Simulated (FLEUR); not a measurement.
# CeSb: which magnetic order is lowest, part 2 of 3

A self-consistent run ends on one state, which hangs on the start. Several orders of CeSb are started in FLEUR and their energies compared.

FLEUR MaX-R8.1; PBE with U = 6 eV on Ce f; all-electron FLAPW, Dirac cores, scalar-relativistic bands.

So far, largest spin moment in the muffin-tin sphere (μB): step 2 (run 1 (ferro +)) 1.00.

The database entry behind the starting cell differs from later determinations by our own check (about 0.3 % short), so it need not match the best structure at ambient conditions.

### Step 3. Start 2: antiferro q=(0,1/2,1/2) +-

Another pattern of signs weighs the neighbour shells otherwise.

This order needs a doubled cell of 4 atoms. The mesh is halved along the doubled vector, so that both cells sample the same points. The k list default-1 (kpts.xml, not shown) is a Γ-centred 12×6×12 mesh.

The input, inp.xml:

```
<?xml version="1.0" encoding="UTF-8" standalone="no"?>
<fleurInput fleurInputVersion="0.39">
   <comment>
      CeSb
   </comment>
   <calculationSetup>
      <cutoffs Kmax="3.6" Gmax="10.8" GmaxXC="10.8" numbands="0"/>
      <scfLoop itmax="120" minDistance="0.0001" maxIterBroyd="15" imix="Anderson" alpha="0.05" precondParam="0.0" spinf="2.0" sdNocoIR="T"/>
      <coreElectrons ctail="T" frcor="F" kcrel="0" coretail_lmax="0"/>
      <xcFunctional name="pbe" relativisticCorrections="F"/>
      <magnetism jspins="2"/>
      <soc l_soc="F" theta="0.0" phi="0.0" spav="F"/>
      <expertModes spex="0" secvar="F"/>
      <geometryOptimization l_f="F" forcealpha="1.0" forcemix="BFGS" epsdisp="0.00001" epsforce="0.00001"/>
      <ldaU l_linMix="F" mixParam="0.05" spinf="1.0"/>
   </calculationSetup>
   <cell>
      <bzIntegration valenceElectrons="54.0" mode="hist" fermiSmearingEnergy="0.00367493">
         <kPointListSelection listName="default-1"/>
         <xi:include xmlns:xi="http://www.w3.org/2001/XInclude" href="kpts.xml"> </xi:include>
      </bzIntegration>
      <xi:include xmlns:xi="http://www.w3.org/2001/XInclude" href="sym.xml"> </xi:include>
      <bulkLattice scale="1.0">
         <bravaisMatrix>
            <row-1>    0.0000000000000000     6.0461787356576995     6.0461787356576995</row-1>
            <row-2>   12.0923574713153990     0.0000000000000000    12.0923574713153990</row-2>
            <row-3>   12.0923574713153990     6.0461787356576995     6.0461787356576995</row-3>
         </bravaisMatrix>
      </bulkLattice>
   </cell>
   <atomSpecies>
      <species name="Cerium (Ce1.000" element="Ce" atomicNumber="58">
         <mtSphere radius="2.8" gridPoints="925" logIncrement="0.014"/>
         <atomicCutoffs lmax="10" lnonsphr="8"/>
         <electronConfig flipSpins="F">
            <coreConfig>(1s1/2) (2s1/2) (2p1/2) (2p3/2) (3s1/2) (3p1/2) (3p3/2) (4s1/2) (3d3/2) (3d5/2) (4p1/2) (4p3/2) (4d3/2) (4d5/2)</coreConfig>
            <valenceConfig>(5s1/2) (5p1/2) (5p3/2) (6s1/2) (5d3/2) (5d5/2) (4f5/2) (4f7/2)</valenceConfig>
            <stateOccupation state="(5d3/2)" spinUp="0.2" spinDown="0.2"/>
            <stateOccupation state="(5d5/2)" spinUp="0.3" spinDown="0.3"/>
            <stateOccupation state="(4f5/2)" spinUp="0.4285714285714" spinDown="0.0"/>
            <stateOccupation state="(4f7/2)" spinUp="0.5714285714286" spinDown="0.0"/>
         </electronConfig>
         <energyParameters s="6" p="6" d="5" f="4"/>
         <ldaU l="3" U="6.0" J="0.0" l_amf="F"/>
         <lo type="SCLO" l="0" n="5" eDeriv="0"/>
         <lo type="SCLO" l="1" n="5" eDeriv="0"/>
      </species>
      <species name="Cerium (Ce-1.000" element="Ce" atomicNumber="58">
         <mtSphere radius="2.8" gridPoints="925" logIncrement="0.014"/>
         <atomicCutoffs lmax="10" lnonsphr="8"/>
         <electronConfig flipSpins="F">
            <coreConfig>(1s1/2) (2s1/2) (2p1/2) (2p3/2) (3s1/2) (3p1/2) (3p3/2) (4s1/2) (3d3/2) (3d5/2) (4p1/2) (4p3/2) (4d3/2) (4d5/2)</coreConfig>
            <valenceConfig>(5s1/2) (5p1/2) (5p3/2) (6s1/2) (5d3/2) (5d5/2) (4f5/2) (4f7/2)</valenceConfig>
            <stateOccupation state="(5d3/2)" spinUp="0.2" spinDown="0.2"/>
            <stateOccupation state="(5d5/2)" spinUp="0.3" spinDown="0.3"/>
            <stateOccupation state="(4f5/2)" spinUp="0.0" spinDown="0.4285714285714"/>
            <stateOccupation state="(4f7/2)" spinUp="0.0" spinDown="0.5714285714286"/>
         </electronConfig>
         <energyParameters s="6" p="6" d="5" f="4"/>
         <ldaU l="3" U="6.0" J="0.0" l_amf="F"/>
         <lo type="SCLO" l="0" n="5" eDeriv="0"/>
         <lo type="SCLO" l="1" n="5" eDeriv="0"/>
      </species>
      <species name="Antimony (Sb)" element="Sb" atomicNumber="51">
         <mtSphere radius="2.8" gridPoints="925" logIncrement="0.014"/>
         <atomicCutoffs lmax="10" lnonsphr="8"/>
         <electronConfig flipSpins="F">
            <coreConfig>(1s1/2) (2s1/2) (2p1/2) (2p3/2) (3s1/2) (3p1/2) (3p3/2) (4s1/2) (3d3/2) (3d5/2) (4p1/2) (4p3/2)</coreConfig>
            <valenceConfig>(5s1/2) (4d3/2) (4d5/2) (5p1/2) (5p3/2)</valenceConfig>
            <stateOccupation state="(5p1/2)" spinUp="0.500000" spinDown="0.500000"/>
            <stateOccupation state="(5p3/2)" spinUp="1.000000" spinDown="1.000000"/>
         </electronConfig>
         <energyParameters s="5" p="5" d="5" f="4"/>
         <lo type="SCLO" l="2" n="4" eDeriv="0"/>
      </species>
   </atomSpecies>
   <atomGroups>
      <atomGroup species="Cerium (Ce1.000">
         <relPos label="                   1">.0000000000 .0000000000 .0000000000</relPos>
         <force calculate="T" relaxXYZ="TTT"/>
      </atomGroup>
      <atomGroup species="Cerium (Ce-1.000">
         <relPos label="                   2">.0000000000 1.000/2.000 .0000000000</relPos>
         <force calculate="T" relaxXYZ="TTT"/>
      </atomGroup>
      <atomGroup species="Antimony (Sb)">
         <relPos label="                   3">1.000/2.000 .0000000000 1.000/2.000</relPos>
         <force calculate="T" relaxXYZ="TTT"/>
      </atomGroup>
      <atomGroup species="Antimony (Sb)">
         <relPos label="                   4">1.000/2.000 1.000/2.000 1.000/2.000</relPos>
         <force calculate="T" relaxXYZ="TTT"/>
      </atomGroup>
   </atomGroups>
   <output dos="F" band="F" slice="F">
      <bandDOS minEnergy="-.5*Htr" maxEnergy="0.5*Htr" sigma="0.015" storeEVData="T"/>
      <plotting iplot="0" polar="F">
         <plot TwoD="T" vec1="  1.0  0.0  0.0" vec2="  0.0  1.0  0.0" vec3="  0.0  0.0  1.0" zero="  0.0  0.0  0.0" file="plot"/>
      </plotting>
      <moessbauerParams electricFieldGradient="F" isomerShift="F" coreHyperfine="F" valenceHyperfine="F"/>
   </output>
</fleurInput>
```

The input, crystal.txt:

```
CeSb
&input film=F cartesian=F /
0.00000000000  3.19950000000  3.19950000000
6.39900000000  0.00000000000  6.39900000000
6.39900000000  3.19950000000  3.19950000000
1.8897261246
1.0 1.0 1.0

4
58 0.00000000000  0.00000000000  0.00000000000 : 1.000
58 0.00000000000  0.50000000000  0.00000000000 : -1.000
51 0.50000000000  0.00000000000  0.50000000000
51 0.50000000000  0.50000000000  0.50000000000

&kpt div1=12 div2=6 div3=12 gamma=T /
```

The run is started by

```bash
OMP_NUM_THREADS=1 inpgen -f crystal.txt > inpgen.log  # inp.xml is then edited as shown
OMP_NUM_THREADS=1 mpirun -n 4 fleur_MPI > fleur.log
```

Output:

```text
[banner, memory and clock lines left out]
Welcome to FLEUR        (www.flapw.de)
      MaX-Release 8.1          (www.max-centre.eu)

 ========== k-point set info ==========
 Selected k-point list: default-1
 k-point list type: mesh
 0 x 0 x 0
 Number of k points: 244

 ------------Calculation Setup---------------------------
 Number of PE/node        :            4
 Number of OMP-threads    :            1
 k-points in parallel     :            4
 pe's per k-point         :            1
 No of k-point loops      :           61
 Eigenvalue solver        :       lapack
 Number of basis functions:          760
 Approximate size of matrices (H+S) per k-point:         0.009 GB
 Iteration:     1   Distance:      15.81511462 me/bohr^3
 Iteration:     2   Distance:      15.02079274 me/bohr^3
 Iteration:     3   Distance:       2.08037298 me/bohr^3
 Iteration:     4   Distance:       0.66566663 me/bohr^3
 Iteration:     5   Distance:       0.55682471 me/bohr^3
 Iteration:     6   Distance:       0.08453538 me/bohr^3
 Iteration:     7   Distance:       0.08044341 me/bohr^3
 Iteration:     8   Distance:       0.01779584 me/bohr^3
 Iteration:     9   Distance:       0.01002962 me/bohr^3
 Iteration:    10   Distance:       0.00493397 me/bohr^3
 Iteration:    11   Distance:       0.00155545 me/bohr^3
 Iteration:    12   Distance:       0.00105586 me/bohr^3
 Iteration:    13   Distance:       0.00034337 me/bohr^3
 Iteration:    14   Distance:       0.00006971 me/bohr^3

 ********************************************************************
 Run finished successfully
 Stop message:
   all done
 ********************************************************************

--- out.xml (last complete iteration) ---
<iteration numberForCurrentRun="   14" overallNumber="   14">
         [... left out ...]
         <bandgap value="0.0448143267" units="eV"/>
         <sumValenceSingleParticleEnergies value="-19.5715712736" units="Htr"/>
         <FermiEnergy value="0.2919164482" units="Htr"/>
         <valenceDensity>
            <mtCharges spin="1">
               <mtCharge atomType="1" total="5.3124522" s="1.0299463" p="2.8713663" d="0.3962450" f="1.0131309"/>
               <mtCharge atomType="2" total="4.3005017" s="1.0280981" p="2.8655902" d="0.3760220" f="0.0289408"/>
               <mtCharge atomType="3" total="6.8915813" s="0.7390222" p="1.1406504" d="5.0048631" f="0.0053309"/>
               <mtCharge atomType="4" total="6.8835848" s="0.7385194" p="1.1327871" d="5.0051839" f="0.0053576"/>
            </mtCharges>
            <mtCharges spin="2">
               <mtCharge atomType="1" total="4.3005017" s="1.0280981" p="2.8655902" d="0.3760220" f="0.0289408"/>
               <mtCharge atomType="2" total="5.3124522" s="1.0299463" p="2.8713663" d="0.3962450" f="1.0131309"/>
               <mtCharge atomType="3" total="6.8835848" s="0.7385194" p="1.1327871" d="5.0051839" f="0.0053576"/>
               <mtCharge atomType="4" total="6.8915813" s="0.7390222" p="1.1406504" d="5.0048631" f="0.0053309"/>
            </mtCharges>
            <spinDependentCharge spin="1" total="27.0000000" interstitial="3.6118800" mtSpheres="23.3881200"/>
            <spinDependentCharge spin="2" total="27.0000000" interstitial="3.6118800" mtSpheres="23.3881200"/>
            <totalCharge value="54.0000000000"/>
         </valenceDensity>
         [... left out ...]
         <magneticMomentsInMTSpheres units="muBohr">
            <globalMagMoment atomType="1" vec="0.00000   0.00000   1.01195"/>
            <localMagMoment atomType="1" vec="0.00000   0.00000   1.01195"/>
            <globalMagMoment atomType="2" vec="0.00000   0.00000  -1.01195"/>
            <localMagMoment atomType="2" vec="0.00000   0.00000  -1.01195"/>
            <globalMagMoment atomType="3" vec="0.00000   0.00000   0.00800"/>
            <localMagMoment atomType="3" vec="0.00000   0.00000   0.00800"/>
            <globalMagMoment atomType="4" vec="0.00000   0.00000  -0.00800"/>
            <localMagMoment atomType="4" vec="0.00000   0.00000  -0.00800"/>
         </magneticMomentsInMTSpheres>
         [... left out ...]
         <totalEnergy value="   -30698.1517486149" units="Htr">
            <sumOfEigenvalues value="   -18787.9164547172">
               <coreElectrons value="-18768.3448834436"/>
               <valenceElectrons value="-19.5715712736"/>
            </sumOfEigenvalues>
            <densityCoulombPotentialIntegral value="-50499.4981337490"/>
            <densityEffectivePotentialIntegral value="-51494.7717731291"/>
            <chargeDenXCDenIntegral value="-762.2496413506"/>
            <FockExchangeEnergyValence value="0.0000000000"/>
            <FockExchangeEnergyCore value="0.0000000000"/>
         [... left out ...]
            <dftUCorrection value="-0.2114052164"/>
            <tkbTimesEntropy value="0.0008015828"/>
            <freeEnergy value="-30698.1525501977"/>
            <extrapolationTo0K value="-30698.1521494063"/>
         </totalEnergy>
         [... left out ...]
         <ldaUDensityMatrixConvergence>
            <distance spin="1" distance="0.000001"/>
            <distance spin="2" distance="0.000001"/>
         </ldaUDensityMatrixConvergence>
         <densityConvergence units="me/bohr^3">
            <chargeDensity spin="1" distance="0.0000469341"/>
            <chargeDensity spin="2" distance="0.0000469341"/>
            <overallChargeDensity distance="0.0000697138"/>
            <spinDensity distance="0.0000628588"/>
         </densityConvergence>
      </iteration>
```

It took 15 min on 4 MPI ranks of Intel Xeon Platinum 8259CL at 2.50GHz (Skylake/Cascade Lake), shared host; peak memory 0.66 GiB.

Spin moment in the muffin-tin sphere by atom:

| atom | spin moment in the muffin-tin sphere (μB) |
| --- | --- |
| Ce1 | 1.01 |
| Ce2 | -1.01 |
| Sb3 | 0.01 |
| Sb4 | -0.01 |

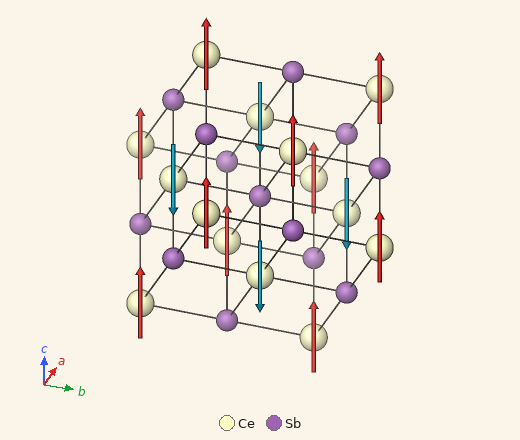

Spin moment in the muffin-tin sphere as arrows, the longest 1.01 μB. Up and down stand for the sign. Arrows give size and sign along the axis of quantisation, drawn up and down the page. The two directions have two colours. Some periodic images of atoms are drawn too.

Numbers from this step:

| Quantity | Value |
| --- | --- |
| free energy | -835339.2861 eV |
| program's band gap on this mesh (in a metal only a level spacing) | 0.04481 eV |
| magnetization | 0 μB |
| final state | antiferromagnetic |

It lies 0.841 meV a seeded atom under the first start, and its largest moment is 1.01 μB against 1.00 μB.

### Step 4. Run 3 (antiferro q=(0,0,1/2) +-)

Another pattern of signs weighs the neighbour shells otherwise.

The cell is doubled to 4 atoms to hold this order. The mesh is halved along the doubled vector, so that both cells sample the same points. The k list default-1 (kpts.xml, not shown) is a Γ-centred 12×12×6 mesh.

Changes to inp.xml since step 3:

```diff
@@ -25,4 +25,4 @@
             <row-1>    0.0000000000000000     6.0461787356576995     6.0461787356576995</row-1>
-            <row-2>   12.0923574713153990     0.0000000000000000    12.0923574713153990</row-2>
-            <row-3>   12.0923574713153990     6.0461787356576995     6.0461787356576995</row-3>
+            <row-2>    6.0461787356576995     0.0000000000000000     6.0461787356576995</row-2>
+            <row-3>   12.0923574713153990    12.0923574713153990     0.0000000000000000</row-3>
          </bravaisMatrix>
@@ -82,3 +82,3 @@
       <atomGroup species="Cerium (Ce-1.000">
-         <relPos label="                   2">.0000000000 1.000/2.000 .0000000000</relPos>
+         <relPos label="                   2">.0000000000 .0000000000 1.000/2.000</relPos>
          <force calculate="T" relaxXYZ="TTT"/>
@@ -86,7 +86,4 @@
       <atomGroup species="Antimony (Sb)">
-         <relPos label="                   3">1.000/2.000 .0000000000 1.000/2.000</relPos>
-         <force calculate="T" relaxXYZ="TTT"/>
-      </atomGroup>
-      <atomGroup species="Antimony (Sb)">
-         <relPos label="                   4">1.000/2.000 1.000/2.000 1.000/2.000</relPos>
+         <relPos label="                   3">1.000/2.000 1.000/2.000 1.000/4.000</relPos>
+         <relPos label="                   4">1.000/2.000 1.000/2.000 -1.000/4.000</relPos>
          <force calculate="T" relaxXYZ="TTT"/>
```

The input, crystal.txt:

```
CeSb
&input film=F cartesian=F /
0.00000000000  3.19950000000  3.19950000000
3.19950000000  0.00000000000  3.19950000000
6.39900000000  6.39900000000  0.00000000000
1.8897261246
1.0 1.0 1.0

4
58 0.00000000000  0.00000000000  0.00000000000 : 1.000
58 0.00000000000  0.00000000000  0.50000000000 : -1.000
51 0.50000000000  0.50000000000  0.25000000000
51 0.50000000000  0.50000000000  0.75000000000

&kpt div1=12 div2=12 div3=6 gamma=T /
```

Output:

```text
[banner, memory and clock lines left out]
Welcome to FLEUR        (www.flapw.de)
      MaX-Release 8.1          (www.max-centre.eu)

 ========== k-point set info ==========
 Selected k-point list: default-1
 k-point list type: mesh
 0 x 0 x 0
 Number of k points: 244

 [... set-up left out ...]
 Iteration:     1   Distance:      15.81521140 me/bohr^3
 Iteration:     2   Distance:      15.02086943 me/bohr^3
 Iteration:     3   Distance:       2.07919915 me/bohr^3
 Iteration:     4   Distance:       0.66449461 me/bohr^3
 Iteration:     5   Distance:       0.55670501 me/bohr^3
[...]
[... left out ...]
            <freeEnergy value="-30698.1525314025"/>
            <extrapolationTo0K value="-30698.1521322853"/>
         </totalEnergy>
         [... left out ...]
         <ldaUDensityMatrixConvergence>
            <distance spin="1" distance="0.000002"/>
            <distance spin="2" distance="0.000002"/>
         </ldaUDensityMatrixConvergence>
         <densityConvergence units="me/bohr^3">
            <chargeDensity spin="1" distance="0.0000313894"/>
            <chargeDensity spin="2" distance="0.0000322114"/>
            <overallChargeDensity distance="0.0000474268"/>
            <spinDensity distance="0.0000423844"/>
         </densityConvergence>
      </iteration>
```

Run time: 21 min. Hardware: 4 MPI ranks; peak memory 0.67 GiB; 83 min of CPU time.

Spin moment in the muffin-tin sphere by atom:

| atom | spin moment in the muffin-tin sphere (μB) |
| --- | --- |
| Ce1 | 1.01 |
| Ce2 | -1.01 |
| Sb3 | 0.00 |
| Sb4 | 0.00 |

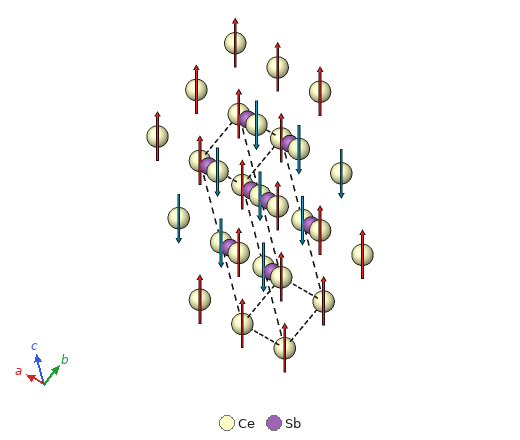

Spin moment in the muffin-tin sphere as arrows, the longest 1.01 μB. Up and down stand for the sign. Arrows give size and sign along the axis of quantisation, drawn up and down the page. The two directions have two colours. 2×2×1 cells are drawn. Some periodic images of atoms are drawn too.

Numbers from this step:

```yaml
free_energy: -835339.2856 eV
program_s_band_gap_on_this_mesh_in_a_metal_only_a_level_spacing: 0.05602 eV
magnetization: 0 μB
final_state: antiferromagnetic
```

It lies 0.586 meV a seeded atom under the first start, and its largest moment is 1.01 μB against 1.00 μB.

### Step 5. The states side by side

Free energies are divided by the number of seeded atoms, so that cells of unlike size compare. Wavevectors q in the names are fractions of the primitive cell's reciprocal vectors.

Orders:

| start | final state | typed order kept | energy over the lowest (meV a seeded atom) | largest sphere moment (μB) | net moment (μB a primitive cell) | mesh matched | CPU time (s) |
| --- | --- | --- | --- | --- | --- | --- | --- |
| ferro + | ferromagnetic | yes | 0.8412 | 1.002 | 1.013 | yes | 236.5 |
| antiferro q=(0,1/2,1/2) +- | antiferromagnetic | yes | 0 | 1.012 | 0 | yes | 3580 |
| antiferro q=(0,0,1/2) +- | antiferromagnetic | yes | 0.2557 | 1.012 | 0 | yes | 4974 |

(Continued in part 3 of 3.)

[Logs and program files are shortened in this print: banners, set-up blocks, solver, clock and traceback lines can be left out without a mark of their own.]

[Logs are printed without paths, hosts, clocks, repeated set-up lines and the standing remarks that a program may print on its own settings, such as how far it seeks lower states.]

[Hosts, paths, dates, database ids (printed as entryN), source tags and the programs' standing remarks are cut or masked in the printed files.]

[Where a cell is said to come from a database of computed structures, the database is the Materials Project.]
